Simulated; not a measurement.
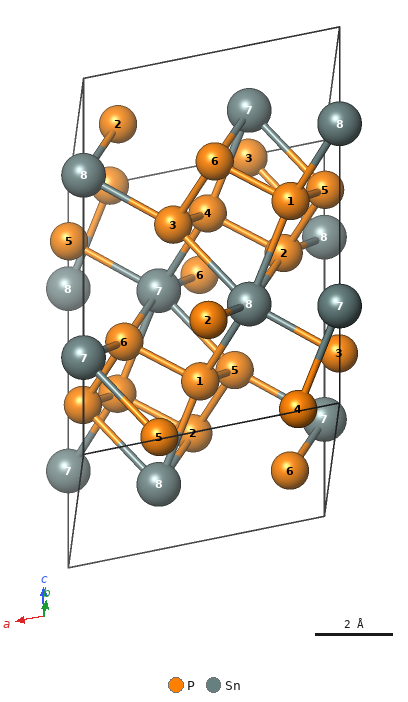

Fig. 1: The structure as given in the input (ball-and-stick view of the cell 3 times as large as that of the calculation, set on its symmetry axes, seen at an oblique angle; atoms are numbered from 1 in the order of the input). Near neighbours in the crystal (not all of them lie inside the picture): P has 2 P at 2.25 Å and 2 Sn at 2.70 to 2.96 Å; Sn has 6 P at 2.70 to 2.96 Å.

# Single-point calculation, with input and output: SnP$_{3}$

System: SnP$_{3}$ (8 atoms in the cell).
Method: DFT, r2SCAN, plane waves, PAW, no spin polarisation.

The structure derives from an entry of the Crystallography Open Database. Figures and captions count atoms from 1; the log counts them from 0 in places.

**The program's output**
```
Engine: dft, x86_64-unknown-linux-gnu
Pseudopotentials: kind: paw
Pseudopotential: P, paw, valence charge 5, recommended cutoff 500 eV (meta_gga), P.paw
Pseudopotential: Sn, paw, valence charge 14, recommended cutoff 500 eV (meta_gga), Sn.paw
Functional definition: r2SCAN
  parameter k0 = 0.174
  parameter k1 = 0.065
  parameter a1 = 4.9479
  exchange = r2scan_x(k0 = k0, k1 = k1, a1 = a1)
  correlation = r2scan_c
Crystal: 8 atoms, lattice volume = 171.887 Å³
Basis set: ecut = 500 eV, 4339 PW (Γ), exchange–correlation on 180×180×180 points (64 copies of the dense FFT grid, shifted against one another)
Bands: 37, of which v1, the nominal top of the filled ones, is band 29 counted from 1 (28 counted from 0)
Symmetry: 12 space group operations
Space group: R-3m (ITA 166), of the structure as read, at distance tolerance 1.7e-3 Å
k-points: 6 of 27
Non-local potential: P, projectors of the file, l = 0: 2, l = 1: 2, l = 2: 2
Non-local potential: Sn, projectors of the file, l = 0: 2, l = 1: 2, l = 2: 2, l = 3: 2
PAW form: soft (Blöchl's): semilocal exchange-correlation on the pseudo side does not see the compensation charge
PAW frozen core: P, regenerated for the run's functional (the file was generated under x = pbe(κ = 0.804, μ = 0.2195149727645171), c = pbe(β = 0.06672455060314922))
PAW frozen core: Sn, regenerated for the run's functional (the file was generated under x = pbe(κ = 0.804, μ = 0.2195149727645171), c = pbe(β = 0.06672455060314922))
PAW one-centre angular grid: P, 302 points (default); XC on 160 Gauss nodes
PAW one-centre angular grid: Sn, 590 points (default); XC on 249 of its mesh's 2787 points in the sphere
Initial density: superposition of atomic densities (neutral atoms: chi_scale 0, normalization atom), corrected by the library's trained network
Initial wavefunctions: pseudopotential atomic-orbital guess
Functional: x = r2scan, c = r2scan; τ floored in thin density (d = 2e-4 eV/Å³)
SCF iter   1: F=—  HF=-16632.294647 eV  |F-HF|=—  |Δ(HF+E_count)|=         —  Δρ=5.50e-3  dr2=5.39e-2  dr2_τ=3.45e-2  ethr=1.77e-3  ⟨swp⟩=9.2  Hψ=1224  notcnv=0
preconditioner: auto → Resta (q_TF=auto, 2.276 Å⁻¹)  ε∞=4.9  [insulator: Δε(μ)=0.059 eV  Ē_g=8.803 eV  σ=0.015 eV  W_gap=0.70  n_scr=32 (ndim 8)  ℏωp=17.5 eV  f_vac=0.001  D(μ)=7.00/eV (n_scr^D=62)  ε∞_Penn≈4.9]
SCF iter   2: F=—  HF=-16632.350711 eV  |F-HF|=—  |Δ(HF+E_count)|=   5.61e-2  Δρ=2.74e-3  dr2=8.97e-3  dr2_τ=2.68e-4  ethr=9.29e-5  ⟨swp⟩=3.8  Hψ=537  notcnv=0  defer=13
SCF iter   3: F=—  HF=-16632.351257 eV  |F-HF|=—  |Δ(HF+E_count)|=   5.47e-4  Δρ=8.69e-4  dr2=9.20e-4  dr2_τ=3.39e-5  ethr=1.55e-5  ⟨swp⟩=2.8  Hψ=338  notcnv=0  defer=13
SCF iter   4: F=—  HF=-16632.351397 eV  |F-HF|=—  |Δ(HF+E_count)|=   1.39e-4  Δρ=1.12e-4  dr2=2.82e-5  dr2_τ=2.26e-6  ethr=1.59e-6  ⟨swp⟩=2.7  Hψ=386  notcnv=0  defer=13
SCF iter   5: F=—  HF=-16632.351381 eV  |F-HF|=—  |Δ(HF+E_count)|=   1.57e-5  Δρ=2.88e-5  dr2=2.11e-6  dr2_τ=2.93e-8  ethr=4.85e-8  ⟨swp⟩=3.0  Hψ=433  notcnv=0  defer=13
SCF iter   6: F=-16632.351382 eV  HF=-16632.351382 eV  |F-HF|=8.77e-10  |Δ(HF+E_count)|=   6.88e-7  Δρ=5.79e-6  dr2=7.04e-8  dr2_τ=7.40e-9  ethr=1.72e-10  ⟨swp⟩=17.7  Hψ=2275  notcnv=0
SCF 1 converged in 6 iterations: F = -16632.351382 eV  dr2 = 7.04e-8
  greatest PAW one-centre occupation: 0.992 electrons in one spin orbital (limit 2), on the Sn atom at site 7 (counted from 0), in its partial waves of l = 2
```

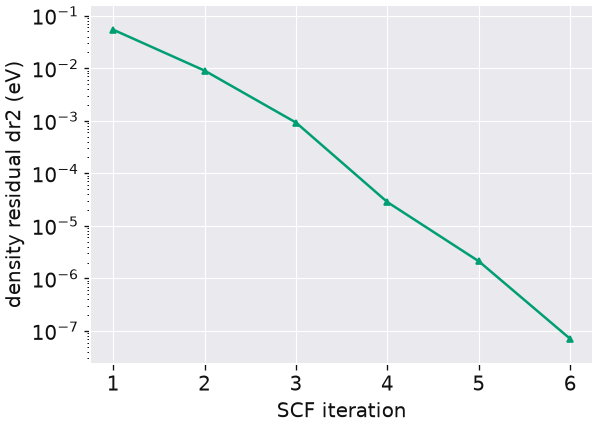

Fig. 2: Convergence of the self-consistent field: density residual dr2 against the SCF iteration. The residual falls at every step.

```
SCF converged after 6 iterations
Free energy (F): -16632.351382 eV
Harris-Foulkes:  -16632.351382 eV  (|F-HF|=8.77e-10)
Internal energy: -16632.343672 eV  (E = F + TS)
E sigma→0 (E₀):  -16632.347527 eV
Entropy (-TS):   -0.007710 eV (-0.964 meV/atom)
Fermi energy:    8.403367 eV
--- Per-component energies (eV) ---
  E_band       = -206.385054
  E_kinetic    = 787.261649
  E_local      = -2574.713747  (includes V_loc(G=0)·N_el)
  E_nonlocal   = 133.490460
  E_hartree    = 1393.687579
  E_xc         = -1097.169582
  E_vxc        = -596.053979  (∫ρ·V_xc dr)
  E_paw        = -11772.975862  (= ΣΔE_a)
  E_vpaw       = -774.574177  (= ΣTr[D̂ρ^β])
  E_aug_tail   = 0.000002  (compensation charges beyond the density's cutoff)
  E_vtau       = 30.835632  (kinetic-family band-sum trace: ∫τ·v_τ [+ j·A + Jᵃ·Aᵃ] dr)
  E_ewald      = -3502.849757
  E_core_change = 0.925587  (= ΣΔE_core)
  E_smearing   = -0.007710  (= −TS)
  E_closure    = 0.000000  (closes the sum)
  Σ components = -16632.351382   (vs F -16632.351382, Δ=0.00e0)
--- Forces (eV/Å), atoms counted from 1 ---
  atom   1  P      0.28600047    -0.16512247     0.47669795
  atom   2  P      0.00000000     0.33024487     0.47669798
  atom   3  P     -0.28600047    -0.16512247     0.47669795
  atom   4  P     -0.28600047     0.16512247    -0.47669795
  atom   5  P      0.28600047     0.16512247    -0.47669795
  atom   6  P     -0.00000000    -0.33024487    -0.47669798
  atom   7  Sn     0.00000000     0.00000000    -0.09727164
  atom   8  Sn    -0.00000000    -0.00000000     0.09727164
  max |Σ_I F_I| component: 1.67e-16 eV/Å
--- Stress (GPa, compression-positive) ---
       -2.104749       0.000000       0.000000
        0.000000      -2.104749      -0.000000
        0.000000      -0.000000      -1.723199
  P = ⅓ Tr σ = -1.9776 GPa (-19.776 kbar)
--- Band table (eV; the first three rows and the last of 6) ---
  k-point 0: bands = ["-14.0731", "-14.0731", "-14.0637", "-14.0637", "-14.0367", "-14.0367", "-14.0298", "-14.0295", "-14.0295", "-14.0290", "-6.8852", "-4.3913", "-4.3913", "-1.2481", "-1.2052", "-1.2052", "0.5623", "2.5501", "2.5501", "3.2980", "3.7598", "4.0715", "4.3733", "4.3733", "4.9317", "4.9317", "5.3984", "6.4698", "6.5600", "6.5600", "9.9135", "9.9135", "10.1924", "10.7631", "11.8404", "11.8404", "13.6775"]
  k-point 1: bands = ["-14.0709", "-14.0682", "-14.0657", "-14.0626", "-14.0352", "-14.0349", "-14.0316", "-14.0314", "-14.0299", "-14.0294", "-6.5859", "-4.9624", "-4.2974", "-1.8838", "-1.4117", "-0.5833", "1.3736", "2.3243", "2.5362", "3.0099", "3.0511", "3.4863", "4.0050", "4.6931", "4.7775", "5.7739", "5.8817", "6.0383", "7.3221", "8.4247", "10.2124", "10.4888", "11.0688", "11.0799", "11.9335", "12.0608", "12.7167"]
  k-point 2: bands = ["-14.0698", "-14.0652", "-14.0640", "-14.0622", "-14.0370", "-14.0344", "-14.0339", "-14.0302", "-14.0293", "-14.0288", "-6.3824", "-4.7699", "-4.6190", "-2.4408", "-1.3128", "-0.6124", "0.7894", "1.7687", "2.3665", "2.9229", "3.7589", "4.0862", "4.3516", "4.8040", "5.4152", "5.9654", "6.3670", "6.7425", "7.6646", "9.4972", "9.8780", "10.2602", "10.8164", "10.8299", "11.5653", "11.6809", "12.3864"]
  k-point 5: bands = ["-14.0654", "-14.0643", "-14.0630", "-14.0623", "-14.0359", "-14.0352", "-14.0330", "-14.0317", "-14.0301", "-14.0288", "-6.1294", "-4.8910", "-4.6285", "-2.4256", "-1.7765", "-0.7165", "0.0249", "0.7463", "3.2258", "3.7486", "4.1713", "4.2010", "5.3687", "5.4743", "5.6703", "6.2566", "6.6682", "6.8988", "8.3948", "8.9549", "9.7056", "10.2128", "10.2663", "10.6732", "10.6843", "11.0824", "11.5207"]
```

**File rho_z.tsv**
```
# z_ang	rho[e/angstrom^3]
# format = dft-planar-average/11
# lattice	3.738250597	2.158279822	3.550712101
# lattice	-3.738250597	2.158279822	3.550712101
# lattice	0.000000000	-4.316560144	3.550711797
# sites	8
# site	15	2.025010348	-1.169140578	6.563136006
# site	15	0.000000000	2.338280232	6.563136171
# site	15	-2.025010348	-1.169140578	6.563136006
# site	15	-2.025010348	1.169140078	4.088999994
# site	15	2.025010348	1.169140078	4.088999994
# site	15	0.000000000	-2.338280732	4.088999829
# site	50	0.000000000	-0.000000129	2.743990234
# site	50	0.000000000	-0.000000371	7.908145766
0.000000	1.569101e-1
0.124207	1.620861e-1
0.248413	1.774584e-1
0.372620	2.022676e-1
0.496826	2.351023e-1
0.621033	2.750735e-1
0.745240	3.237104e-1
0.869446	3.850667e-1
0.993653	4.618279e-1
1.117859	5.490019e-1
1.242066	6.300210e-1
1.366273	6.803392e-1
1.490479	6.793289e-1
1.614686	6.232804e-1
1.738893	5.282969e-1
1.863099	4.201015e-1
1.987306	3.203379e-1
2.111512	2.399806e-1
2.235719	1.808605e-1
2.359926	1.399924e-1
2.484132	1.131836e-1
2.608339	9.702292e-2
2.732545	8.940404e-2
2.856752	8.940404e-2
2.980959	9.702292e-2
3.105165	1.131836e-1
3.229372	1.399924e-1
3.353578	1.808605e-1
3.477785	2.399806e-1
3.601992	3.203379e-1
3.726198	4.201015e-1
3.850405	5.282969e-1
3.974612	6.232804e-1
4.098818	6.793289e-1
4.223025	6.803392e-1
4.347231	6.300210e-1
4.471438	5.490019e-1
4.595645	4.618279e-1
4.719851	3.850667e-1
4.844058	3.237104e-1
4.968264	2.750735e-1
5.092471	2.351023e-1
5.216678	2.022676e-1
5.340884	1.774584e-1
5.465091	1.620861e-1
```

**File v_z.tsv**
```
# z_ang	v_es[eV]	v_tot[eV]
# format = dft-planar-average/11
# xc	r2scan
# density_cutoff_ev	2000
# datasets	P=:simpson_from_first_knot:soft:shift=0	Sn=:simpson_from_first_knot:soft:shift=0
# lattice	3.738250597	2.158279822	3.550712101
# lattice	-3.738250597	2.158279822	3.550712101
# lattice	0.000000000	-4.316560144	3.550711797
# sites	8
# site	15	2.025010348	-1.169140578	6.563136006
# site	15	0.000000000	2.338280232	6.563136171
# site	15	-2.025010348	-1.169140578	6.563136006
# site	15	-2.025010348	1.169140078	4.088999994
# site	15	2.025010348	1.169140078	4.088999994
# site	15	0.000000000	-2.338280732	4.088999829
# site	50	0.000000000	-0.000000129	2.743990234
# site	50	0.000000000	-0.000000371	7.908145766
0.000000	9.399536e0	9.588513e-1
0.124207	9.188105e0	6.711809e-1
0.248413	8.528626e0	-2.810114e-1
0.372620	7.295210e0	-2.059417e0
0.496826	5.438588e0	-4.496270e0
0.621033	3.157237e0	-7.351629e0
0.745240	8.206227e-1	-1.037875e1
0.869446	-1.180514e0	-1.308564e1
0.993653	-2.568865e0	-1.512863e1
1.117859	-3.237674e0	-1.633869e1
1.242066	-3.217537e0	-1.666091e1
1.366273	-2.607716e0	-1.614024e1
1.490479	-1.521146e0	-1.489193e1
1.614686	-7.877418e-2	-1.306304e1
1.738893	1.574967e0	-1.078331e1
1.863099	3.270836e0	-8.266280e0
1.987306	4.872224e0	-5.773182e0
2.111512	6.334007e0	-3.413956e0
2.235719	7.662594e0	-1.146008e0
2.359926	8.796653e0	8.097888e-1
2.484132	9.657955e0	2.278774e0
2.608339	1.020232e1	3.180492e0
2.732545	1.045192e1	3.447681e0
2.856752	1.045192e1	3.447681e0
2.980959	1.020232e1	3.180492e0
3.105165	9.657955e0	2.278774e0
3.229372	8.796653e0	8.097888e-1
3.353578	7.662594e0	-1.146008e0
3.477785	6.334007e0	-3.413956e0
3.601992	4.872224e0	-5.773182e0
3.726198	3.270836e0	-8.266280e0
3.850405	1.574967e0	-1.078331e1
3.974612	-7.877418e-2	-1.306304e1
4.098818	-1.521146e0	-1.489193e1
4.223025	-2.607716e0	-1.614024e1
4.347231	-3.217537e0	-1.666091e1
4.471438	-3.237674e0	-1.633869e1
4.595645	-2.568865e0	-1.512863e1
4.719851	-1.180514e0	-1.308564e1
4.844058	8.206227e-1	-1.037875e1
4.968264	3.157237e0	-7.351629e0
5.092471	5.438588e0	-4.496270e0
5.216678	7.295210e0	-2.059417e0
5.340884	8.528626e0	-2.810114e-1
5.465091	9.188105e0	6.711809e-1
```

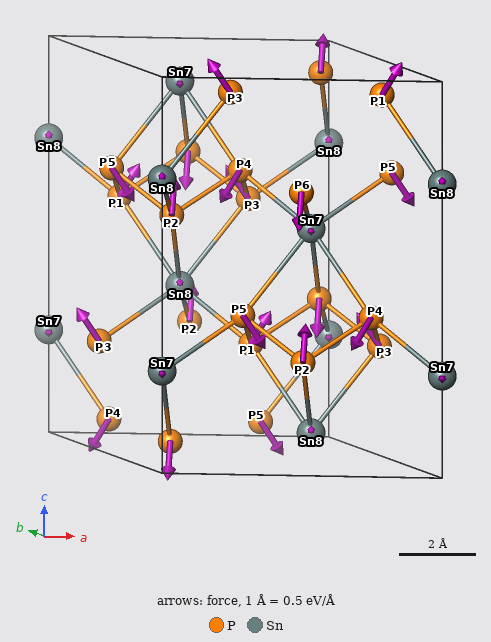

Fig. 3: Forces on the atoms as pink arrows (ball-and-stick view of the cell 3 times as large as that of the calculation, set on its symmetry axes, seen slightly off an axis; atoms are numbered from 1 in the order of the input). The largest act on all 6 P atoms (0.58 eV/Å). The geometry is not a stationary point of this energy.

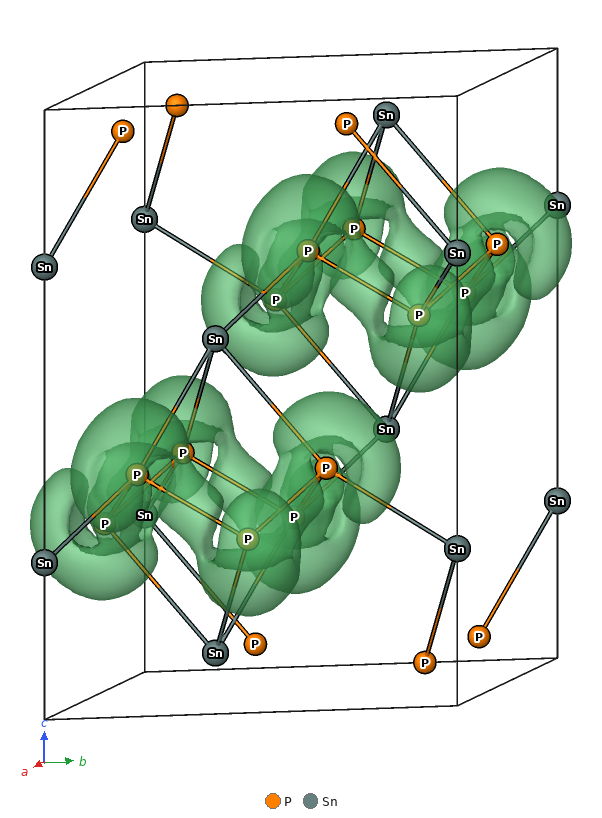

Fig. 4: Isosurface of the electron localisation function at 0.75 (green), seen slightly off an axis. Core shells and regions of very low density are left out. Sticks mark near contacts. The outline is the cell set on symmetry axes. Values along the shortest contacts: Sn–P (2.70 Å): the ELF is about 0.65 at the midpoint. Core electrons are frozen (PAW), so the fields are smoothed inside the atomic spheres.

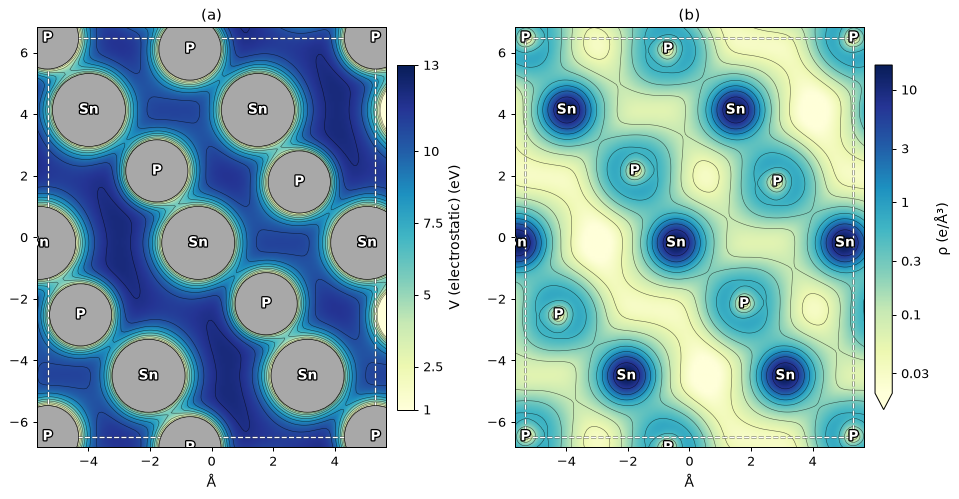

Fig. 5: (a) electrostatic potential energy of an electron; (b) valence pseudo-density on the (110) plane of the conventional cell. Grey discs, where drawn, cover atomic cores. The plane passes through P and Sn nuclei. Sn–P (2.70 Å): the density is about 0.39 e/Å³ at the midpoint. Sn–P (2.96 Å): ρ is about 0.24 e/Å³ halfway. Away from the nuclei the density in this plane falls to 0.01 e/Å³ at its lowest. Outside the cores the potential energy rises away from the atoms and is highest about 2.2 Å from the nearest atoms; outside the discs it spans about 11 eV, and its zero is arbitrary.

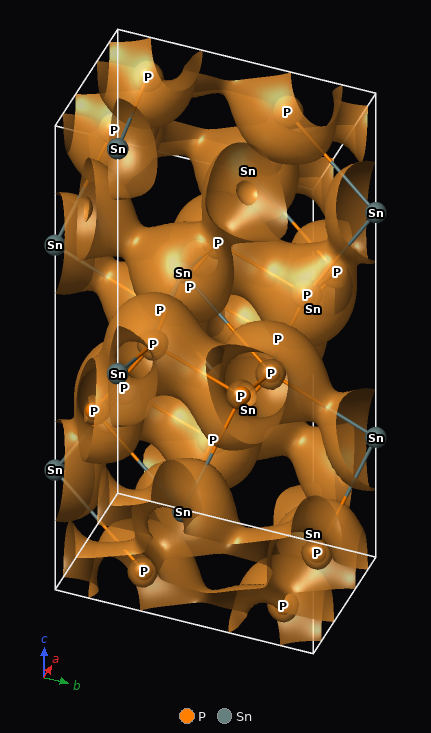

Fig. 6: Isosurface of the valence pseudo-density at 0.3 e/Å³ (orange), seen at an oblique angle. Sticks mark near contacts. The outline is the cell set on symmetry axes. At this value the density is joined into sheets; it holds about 75 % of the electrons treated as valence (semicore included). It is pinched off along the Sn–P (2.96 Å) contacts. On the grid the lowest density along these lines, outside the cores, is 0.73 e/Å³ (P–P, 2.25 Å), 0.39 e/Å³ (Sn–P, 2.70 Å) and 0.24 e/Å³ (Sn–P, 2.96 Å).

The run was set up as follows.

**Input**
```yaml
crystal:
  lattice:
    - [3.73825, 2.15828, 3.550712]
    - [-3.73825, 2.15828, 3.550712]
    - [0.0, -4.316561, 3.550712]
  atoms:
    - { symbol: P, position: [0.7967, 0.255, 0.7967] }
    - { symbol: P, position: [0.7967, 0.7967, 0.255] }
    - { symbol: P, position: [0.255, 0.7967, 0.7967] }
    - { symbol: P, position: [0.2033, 0.745, 0.2033] }
    - { symbol: P, position: [0.745, 0.2033, 0.2033] }
    - { symbol: P, position: [0.2033, 0.2033, 0.745] }
    - { symbol: Sn, position: [0.2576, 0.2576, 0.2576] }
    - { symbol: Sn, position: [0.7424, 0.7424, 0.7424] }
  symmetry: { tolerance: 0.0003 }
kpoints:
  mp_grid: { grid: [3, 3, 3], shift: [0, 0, 0] }
magnetization:
  spin_polarized: false
scf:
  occupations: { method: fermi_dirac, width: 0.0151 }
hamiltonian:
  pseudopotentials: { kind: paw }
  xc: r2scan
basis:
  ecutwfc: 500
output:
  forces: true
  stress: true
  eigenvalues: true
  write_density: true
  write_potential: true
  elf: true
  volumetric_format: npy
```

Command:
```bash
dft run input.yaml --threads 1 --pin off --max-ram 2560MiB --backend cpu --events-out ev --progress --plain --runs-dir out
```

**Results in brief**

```tsv
quantity	value
outcome	converged
space group (tolerance 0.01 Å)	R-3m (166)
electrons treated	58
free energy	−16632.3514 eV
Fermi energy	8.403 eV
pressure	−1.98 GPa
largest force (length of the vector)	0.580 eV/Å
hardware	1 thread of an x86-64 CPU, shared host
wall time	4.7 s
peak memory	0.85 GiB
```
